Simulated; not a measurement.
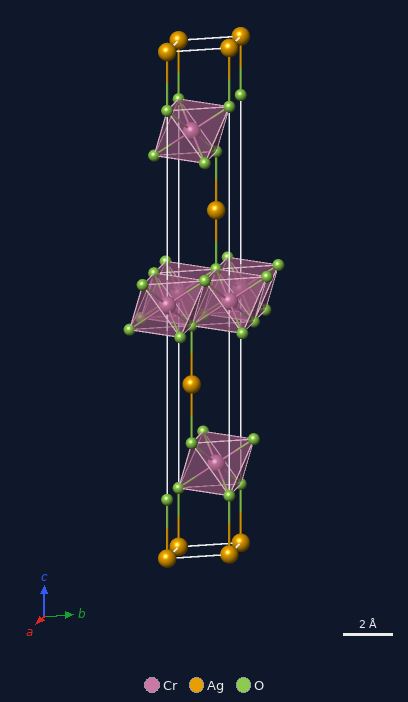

Figure 1. The structure as given in the input (polyhedral view of the cell 3 times as large as that of the calculation, set on its symmetry axes, seen slightly off an axis; polyhedra are completed across the faces of the cell).

CrAgO₂: geometry relaxation (part 1 of 2)

CrAgO₂ (R-3m, 4 atoms in the cell), computed with DFT PBE without spin polarisation, scalar-relativistic, plane waves, PAW, no spin polarisation.

The structure derives from an entry of the Crystallography Open Database.

## Input file
```yaml
crystal:
  lattice:
    - [1.3757441793, 0.7942862723, 7.1464295715]
    - [-1.3757441793, 0.7942862723, 7.1464295715]
    - [0.0, -1.5885725445, 7.1464295715]
  atoms:
    - { symbol: Cr, position: [0.5, 0.5, 0.5] }
    - { symbol: Ag, position: [0.0, 0.0, 0.0] }
    - { symbol: O, position: [0.1161062697, 0.1161062697, 0.1161062697] }
    - { symbol: O, position: [0.8838937303, 0.8838937303, 0.8838937303] }
basis:
  ecutwfc: 420
  ecutrho_ratio: 4
kpoints:
  mp_grid: { grid: [14, 14, 14] }
hamiltonian:
  xc: pbe
scf:
  occupations: { method: gaussian, width: 0.05 }
output:
  forces: true
  stress: true
  eigenvalues: true
relax:
  f_tol: 0.01
  max_steps: 40
  cell: { stress_tol: 0.1, fix: [volume] }
```

Run on 1 thread of Intel Xeon (Granite Rapids), 64 GiB of memory available, shared host.

Launched with:
```bash
dft run input.yaml --threads 1 --pin off --max-ram 2560MiB --backend cpu --events-out ev --progress --plain --runs-dir out
```

## The program's output
```
basis.fft_grid_basis auto: the FFT boxes are laid along the combinations [[1, 0, -1], [0, 1, -1], [0, 0, 1]] of the cell's own vectors, 2.751, 2.751 and 7.321 Å long. The dense box has 20×20×50 points. Along the cell's own vectors, as sized, it would have 50×50×50, 6.25 times as many. Of the 12 symmetry operations that the crystal satisfies within crystal.symmetry.tolerance (time reversal apart; of a slab, those that keep its plane) the dense box along the cell's own vectors carries 12, and the one as laid loses 8 of those. basis.fft_grid_basis: typed keeps the cell's own vectors: state it where this run's energies or levels are differenced outside the engine with another run's, or held beside a run that keeps those vectors.
Engine: dft, x86_64-unknown-linux-gnu
Pseudopotentials: kind: paw
Pseudopotential: Cr, paw, valence charge 14, recommended cutoff 420 eV (normal), Cr.paw
Pseudopotential: Ag, paw, valence charge 19, recommended cutoff 420 eV (normal), Ag.paw
Pseudopotential: O, paw, valence charge 6, recommended cutoff 420 eV (normal), O.paw
Functional definition: PBE
  parameter kappa = 0.804
  parameter beta = 0.06672455060314922
  exchange = pbe_x(kappa = kappa, mu = beta*pi^2/3)
  correlation = pbe_c(beta = beta)
Crystal: 4 atoms, lattice volume = 46.855 Å³
Basis set: ecut = 420 eV, 899 PW (Γ), FFT grids on a1−a3, a2−a3, a3, exchange–correlation on 40×40×100 points (8 copies of the dense FFT grid, shifted against one another)
Bands: 27, of which v1, the nominal top of the filled ones, is band 23 counted from 1 (22 counted from 0)
Symmetry: 12 space group operations
Space group: R-3m (ITA 166), of the structure as read, at distance tolerance 3.6e-5 Å
k-points: 288 of 2744
Non-local potential: Cr, projectors of the file, l = 0: 3, l = 1: 2, l = 2: 3, l = 3: 1
Non-local potential: Ag, projectors of the file, l = 0: 3, l = 1: 2, l = 2: 2, l = 3: 1
Non-local potential: O, projectors of the file, l = 0: 2, l = 1: 2, l = 2: 1
PAW form: soft (Blöchl's): semilocal exchange-correlation on the pseudo side does not see the compensation charge
PAW one-centre angular grid: Cr, 590 points (default); XC on 64 Gauss nodes
PAW one-centre angular grid: Ag, 590 points (default); XC on 64 Gauss nodes
PAW one-centre angular grid: O, 110 points (default); XC on 64 Gauss nodes
Initial density: superposition of atomic densities (neutral atoms: chi_scale 0, normalization atom), corrected by the library's trained network
Initial wavefunctions: pseudopotential atomic-orbital guess
Functional: x = pbe(κ = 0.804, μ = 0.2195149727645171), c = pbe(β = 0.06672455060314922)
SCF iter   1: F=—  HF=-12102.645132 eV  |F-HF|=—  |Δ(HF+E_count)|=         —  Δρ=1.07e-2  dr2=1.16e-1  ethr=1.77e-3  ⟨swp⟩=5.3  Hψ=27955  notcnv=0
preconditioner: auto → LDOS  [metal: Δε(μ)=0.002 eV  Ē_g=8.082 eV  σ=0.050 eV  W_gap=0.02  n_scr=18 (ndim 8)  ℏωp=29.2 eV  f_vac=0.035  D(μ)=2.54/eV (n_scr^D=30)  β→1.0]
SCF iter   2: F=—  HF=-12102.639007 eV  |F-HF|=—  |Δ(HF+E_count)|=   6.12e-3  Δρ=6.82e-3  dr2=1.17e-2  ethr=2.57e-4  ⟨swp⟩=2.2  Hψ=12187  notcnv=0  defer=119
SCF iter   3: F=—  HF=-12102.634950 eV  |F-HF|=—  |Δ(HF+E_count)|=   4.06e-3  Δρ=2.56e-3  dr2=1.34e-3  ethr=2.59e-5  ⟨swp⟩=2.0  Hψ=13180  notcnv=0  defer=120
SCF iter   4: F=—  HF=-12102.634454 eV  |F-HF|=—  |Δ(HF+E_count)|=   4.96e-4  Δρ=4.27e-4  dr2=1.45e-4  ethr=2.97e-6  ⟨swp⟩=1.3  Hψ=7736  notcnv=0  defer=120
SCF iter   5: F=—  HF=-12102.634451 eV  |F-HF|=—  |Δ(HF+E_count)|=   3.70e-6  Δρ=4.78e-5  dr2=8.23e-7  ethr=3.21e-7  ⟨swp⟩=1.1  Hψ=7688  notcnv=0  defer=120
SCF iter   6: F=—  HF=-12102.634477 eV  |F-HF|=—  |Δ(HF+E_count)|=   2.60e-5  Δρ=1.65e-5  dr2=1.01e-7  ethr=2.22e-10  ⟨swp⟩=7.3  Hψ=34337  notcnv=0
SCF iter   7: F=-12102.634477 eV  HF=-12102.634477 eV  |F-HF|=5.55e-9  |Δ(HF+E_count)|=   9.08e-9  Δρ=5.60e-6  dr2=1.07e-8  ethr=2.22e-10  ⟨swp⟩=4.0  Hψ=25317  notcnv=0
SCF 1 converged in 7 iterations: F = -12102.634477 eV  dr2 = 1.07e-8
  greatest PAW one-centre occupation: 1.000 electrons in one spin orbital (limit 2), on the Ag atom at site 1 (counted from 0), in its partial waves of l = 0
relax step   1: F+E_penalty+E_count = -12102.63447664 eV  Δ(F+E_penalty+E_count) = +0.000e0 eV  max|allowed force component| = 3.032e-1 eV/Å  Δτ_max = 0.0000 Å  P = +4.299 GPa  Ω = 46.855 Å³  fix = [volume]  reactions: volume +4.299 GPa  (7 SCF iters, dr2 threshold 1.00e-7 eV, accepted)
Initial density: handed on by an earlier stage of this run
Initial wavefunctions: those handed on with the density
iter 1 solved again at ethr=4.24e-5 eV; its pass at ethr=3.10e-3 eV (dr2=1.91e-2 eV) is discarded
SCF iter   1: F=—  HF=-12102.640574 eV  |F-HF|=—  |Δ(HF+E_count)|=         —  Δρ=4.15e-3  dr2=1.93e-2  ethr=4.24e-5  ⟨swp⟩=1.0  Hψ=28980  notcnv=0
preconditioner: auto → LDOS  [metal: Δε(μ)=0.009 eV  Ē_g=7.949 eV  σ=0.050 eV  W_gap=0.10  n_scr=18 (ndim 8)  ℏωp=29.2 eV  f_vac=0.033  D(μ)=2.60/eV (n_scr^D=30)  β→1.0]
SCF iter   2: F=—  HF=-12102.639225 eV  |F-HF|=—  |Δ(HF+E_count)|=   1.35e-3  Δρ=9.62e-4  dr2=2.23e-4  ethr=4.24e-5  ⟨swp⟩=1.0  Hψ=7776  notcnv=0
SCF iter   3: F=—  HF=-12102.639222 eV  |F-HF|=—  |Δ(HF+E_count)|=   3.08e-6  Δρ=8.55e-4  dr2=1.53e-4  ethr=4.96e-7  ⟨swp⟩=2.0  Hψ=14009  notcnv=0
SCF iter   4: F=—  HF=-12102.639159 eV  |F-HF|=—  |Δ(HF+E_count)|=   6.23e-5  Δρ=5.86e-5  dr2=2.55e-6  ethr=3.40e-7  ⟨swp⟩=2.4  Hψ=12312  notcnv=0
SCF iter   5: F=-12102.639159 eV  HF=-12102.639159 eV  |F-HF|=1.82e-7  |Δ(HF+E_count)|=   1.37e-7  Δρ=2.04e-5  dr2=2.04e-7  ethr=8.89e-10  ⟨swp⟩=5.4  Hψ=30944  notcnv=0
SCF 2 converged in 5 iterations: F = -12102.639159 eV  dr2 = 2.04e-7
relax step   2: F+E_penalty+E_count = -12102.63915922 eV  Δ(F+E_penalty+E_count) = -4.683e-3 eV  max|allowed force component| = 1.912e-1 eV/Å  Δτ_max = 0.0085 Å  P = +3.359 GPa  Ω = 46.855 Å³  fix = [volume]  reactions: volume +3.359 GPa  (5 SCF iters, dr2 threshold 4.00e-7 eV, accepted)
Basis set: ecut = 420 eV, 905 PW (Γ), FFT grids on a1−a3, a2−a3, a3, exchange–correlation on 40×40×100 points (8 copies of the dense FFT grid, shifted against one another)
iter 1 solved again at ethr=2.86e-4 eV; its pass at ethr=3.10e-3 eV (dr2=1.29e-1 eV) is discarded
SCF iter   1: F=—  HF=-12102.653558 eV  |F-HF|=—  |Δ(HF+E_count)|=         —  Δρ=1.09e-2  dr2=1.30e-1  ethr=2.86e-4  ⟨swp⟩=1.0  Hψ=35213  notcnv=0
preconditioner: auto → LDOS  [metal: Δε(μ)=0.002 eV  Ē_g=7.875 eV  σ=0.050 eV  W_gap=0.03  n_scr=18 (ndim 8)  ℏωp=29.2 eV  f_vac=0.024  D(μ)=2.86/eV (n_scr^D=30)  β→1.0]
SCF iter   2: F=—  HF=-12102.644479 eV  |F-HF|=—  |Δ(HF+E_count)|=   9.08e-3  Δρ=1.96e-3  dr2=1.45e-3  ethr=2.86e-4  ⟨swp⟩=1.9  Hψ=8426  notcnv=0
SCF iter   3: F=—  HF=-12102.644496 eV  |F-HF|=—  |Δ(HF+E_count)|=   1.77e-5  Δρ=1.29e-3  dr2=7.04e-4  ethr=3.23e-6  ⟨swp⟩=2.0  Hψ=14156  notcnv=0
SCF iter   4: F=—  HF=-12102.644318 eV  |F-HF|=—  |Δ(HF+E_count)|=   1.79e-4  Δρ=1.98e-4  dr2=5.98e-5  ethr=1.56e-6  ⟨swp⟩=2.1  Hψ=10812  notcnv=0
SCF iter   5: F=—  HF=-12102.644258 eV  |F-HF|=—  |Δ(HF+E_count)|=   6.00e-5  Δρ=5.68e-5  dr2=1.59e-6  ethr=1.33e-7  ⟨swp⟩=1.4  Hψ=8162  notcnv=0
SCF iter   6: F=-12102.644257 eV  HF=-12102.644258 eV  |F-HF|=1.26e-7  |Δ(HF+E_count)|=   1.65e-7  Δρ=2.00e-5  dr2=1.69e-7  ethr=8.89e-10  ⟨swp⟩=5.7  Hψ=30799  notcnv=0
SCF 3 converged in 6 iterations: F = -12102.644257 eV  dr2 = 1.69e-7
relax step   3: F+E_penalty+E_count = -12102.64425749 eV  Δ(F+E_penalty+E_count) = -5.098e-3 eV  max|allowed force component| = 1.747e-2 eV/Å  Δτ_max = 0.0178 Å  P = +1.368 GPa  Ω = 46.855 Å³  energy of the carried Pulay correction = -2.823e-17 eV  fix = [volume]  reactions: volume +1.368 GPa  (6 SCF iters, dr2 threshold 4.00e-7 eV, accepted)
Basis set: ecut = 420 eV, 911 PW (Γ), FFT grids on a1−a3, a2−a3, a3, exchange–correlation on 40×40×100 points (8 copies of the dense FFT grid, shifted against one another)
iter 1 solved again at ethr=3.50e-5 eV; its pass at ethr=3.10e-3 eV (dr2=1.57e-2 eV) is discarded
SCF iter   1: F=—  HF=-12102.646031 eV  |F-HF|=—  |Δ(HF+E_count)|=         —  Δρ=3.94e-3  dr2=1.61e-2  ethr=3.50e-5  ⟨swp⟩=1.3  Hψ=30799  notcnv=0
preconditioner: auto → LDOS  [metal: Δε(μ)=0.003 eV  Ē_g=7.922 eV  σ=0.050 eV  W_gap=0.04  n_scr=18 (ndim 8)  ℏωp=29.2 eV  f_vac=0.024  D(μ)=2.85/eV (n_scr^D=30)  β→1.0]
SCF iter   2: F=—  HF=-12102.644932 eV  |F-HF|=—  |Δ(HF+E_count)|=   1.10e-3  Δρ=7.47e-4  dr2=1.17e-4  ethr=3.50e-5  ⟨swp⟩=1.0  Hψ=7776  notcnv=0
SCF iter   3: F=—  HF=-12102.644869 eV  |F-HF|=—  |Δ(HF+E_count)|=   6.21e-5  Δρ=6.04e-4  dr2=1.22e-4  ethr=2.61e-7  ⟨swp⟩=2.0  Hψ=14194  notcnv=0
SCF iter   4: F=—  HF=-12102.644842 eV  |F-HF|=—  |Δ(HF+E_count)|=   2.74e-5  Δρ=1.24e-4  dr2=6.35e-6  ethr=2.61e-7  ⟨swp⟩=2.1  Hψ=10847  notcnv=0
SCF iter   5: F=-12102.644840 eV  HF=-12102.644840 eV  |F-HF|=1.68e-8  |Δ(HF+E_count)|=   1.64e-6  Δρ=1.40e-5  dr2=4.61e-8  ethr=7.02e-10  ⟨swp⟩=3.4  Hψ=32470  notcnv=0
SCF 4 converged in 5 iterations: F = -12102.644840 eV  dr2 = 4.61e-8
relax step   4: F+E_penalty+E_count = -12102.64484048 eV  Δ(F+E_penalty+E_count) = -5.830e-4 eV  max|allowed force component| = 1.645e-3 eV/Å  Δτ_max = 0.0050 Å  P = +0.782 GPa  Ω = 46.855 Å³  fix = [volume]  reactions: volume +0.782 GPa  (5 SCF iters, dr2 threshold 3.16e-7 eV, accepted)
iter 1 solved again at ethr=6.13e-6 eV; its pass at ethr=3.10e-3 eV (dr2=2.76e-3 eV) is discarded
SCF iter   1: F=—  HF=-12102.645163 eV  |F-HF|=—  |Δ(HF+E_count)|=         —  Δρ=1.66e-3  dr2=2.81e-3  ethr=6.13e-6  ⟨swp⟩=2.7  Hψ=34972  notcnv=0
preconditioner: auto → LDOS  [metal: Δε(μ)=0.002 eV  Ē_g=7.937 eV  σ=0.050 eV  W_gap=0.02  n_scr=18 (ndim 8)  ℏωp=29.2 eV  f_vac=0.024  D(μ)=2.88/eV (n_scr^D=30)  β→1.0]
SCF iter   2: F=—  HF=-12102.644972 eV  |F-HF|=—  |Δ(HF+E_count)|=   1.92e-4  Δρ=3.88e-4  dr2=2.76e-5  ethr=6.13e-6  ⟨swp⟩=1.0  Hψ=7776  notcnv=0
SCF iter   3: F=—  HF=-12102.644899 eV  |F-HF|=—  |Δ(HF+E_count)|=   7.31e-5  Δρ=3.78e-4  dr2=4.00e-5  ethr=6.14e-8  ⟨swp⟩=2.0  Hψ=14214  notcnv=0
SCF iter   4: F=—  HF=-12102.644888 eV  |F-HF|=—  |Δ(HF+E_count)|=   1.04e-5  Δρ=4.77e-5  dr2=1.30e-6  ethr=6.14e-8  ⟨swp⟩=2.4  Hψ=12502  notcnv=0
SCF iter   5: F=-12102.644888 eV  HF=-12102.644888 eV  |F-HF|=6.85e-9  |Δ(HF+E_count)|=   2.38e-7  Δρ=6.96e-6  dr2=1.44e-8  ethr=8.12e-11  ⟨swp⟩=3.7  Hψ=32392  notcnv=0
SCF 5 converged in 5 iterations: F = -12102.644888 eV  dr2 = 1.44e-8
relax step   5: F+E_penalty+E_count = -12102.64488799 eV  Δ(F+E_penalty+E_count) = -4.752e-5 eV  max|allowed force component| = 8.248e-4 eV/Å  Δτ_max = 0.0020 Å  P = +0.545 GPa  Ω = 46.855 Å³  energy of the carried Pulay correction = -2.823e-17 eV  fix = [volume]  reactions: volume +0.545 GPa  (5 SCF iters, dr2 threshold 3.65e-8 eV, accepted)
Initial wavefunctions: pseudopotential atomic-orbital guess (no wavefunctions were taken with the density)
iter 1 solved again at ethr=8.55e-8 eV; its pass at ethr=3.10e-3 eV (dr2=3.85e-5 eV) is discarded
SCF iter   1: F=—  HF=-12102.645365 eV  |F-HF|=—  |Δ(HF+E_count)|=         —  Δρ=2.75e-4  dr2=1.51e-6  ethr=8.55e-8  ⟨swp⟩=3.0  Hψ=48051  notcnv=0
preconditioner: auto → LDOS  [metal: Δε(μ)=0.004 eV  Ē_g=7.948 eV  σ=0.050 eV  W_gap=0.04  n_scr=18 (ndim 8)  ℏωp=29.2 eV  f_vac=0.024  D(μ)=2.86/eV (n_scr^D=30)  β→1.0]
SCF iter   2: F=—  HF=-12102.645497 eV  |F-HF|=—  |Δ(HF+E_count)|=   1.32e-4  Δρ=1.69e-5  dr2=5.63e-8  ethr=3.36e-9  ⟨swp⟩=2.0  Hψ=11952  notcnv=0
SCF iter   3: F=—  HF=-12102.645497 eV  |F-HF|=—  |Δ(HF+E_count)|=   8.29e-9  Δρ=7.29e-6  dr2=1.48e-8  ethr=1.25e-10  ⟨swp⟩=2.0  Hψ=12428  notcnv=0
SCF iter   4: F=—  HF=-12102.645497 eV  |F-HF|=—  |Δ(HF+E_count)|=   3.52e-9  Δρ=2.47e-6  dr2=2.21e-9  ethr=3.28e-11  ⟨swp⟩=2.0  Hψ=13960  notcnv=0
SCF iter   5: F=—  HF=-12102.645497 eV  |F-HF|=—  |Δ(HF+E_count)|=  4.33e-10  Δρ=8.64e-7  dr2=3.11e-10  ethr=4.91e-12  ⟨swp⟩=2.0  Hψ=9985  notcnv=0
SCF iter   6: F=-12102.645497 eV  HF=-12102.645497 eV  |F-HF|=7.28e-12  |Δ(HF+E_count)|=  3.82e-11  Δρ=1.92e-7  dr2=1.04e-11  ethr=1.00e-12  ⟨swp⟩=4.1  Hψ=25754  notcnv=0
SCF 6 converged in 6 iterations: F = -12102.645497 eV  dr2 = 1.04e-11
relax step   6: F+E_penalty+E_count = -12102.64549668 eV  Δ(F+E_penalty+E_count) = -6.087e-4 eV  max|allowed force component| = 1.586e-4 eV/Å  Δτ_max = 0.0000 Å  P = +0.561 GPa  Ω = 46.855 Å³  fix = [volume]  reactions: volume +0.561 GPa  stress off target by 1.05e-1 GPa on what of the cell is left free  SCF on the basis re-selected at this cell (its energy is not comparable with the rows above)  (6 SCF iters)
basis re-selected at this cell: Δ(F+E_penalty+E_count) = -6.087e-4 eV, ΔP = +0.016 GPa vs the last step (what re-selecting the basis moved, of the pressure what is left beyond the Pulay correction that the steps carried, after the strain that the cell walked since its last selection, with what the two solves' SCF thresholds leave and, on support functions, any second-order correction that the steps lacked; it is no measure of the basis error at this ecutwfc). This SCF's stress stands 1.05e-1 GPa from its target on what of the cell is left free (relax.cell.stress_tol is 1.00e-1 GPa) and its largest allowed force component is 1.59e-4 eV/Å (relax.f_tol is 1.00e-2 eV/Å): not within both, so this SCF does not close the relaxation
iter 1 solved again at ethr=2.28e-6 eV; its pass at ethr=3.10e-3 eV (dr2=1.03e-3 eV) is discarded
```

Run time: the run behind this (4 atoms in its input) took 68 s (wall time) on one thread of Intel Xeon 6975P-C (Granite Rapids). The machine was shared, so the time is rough. The program was a development build.
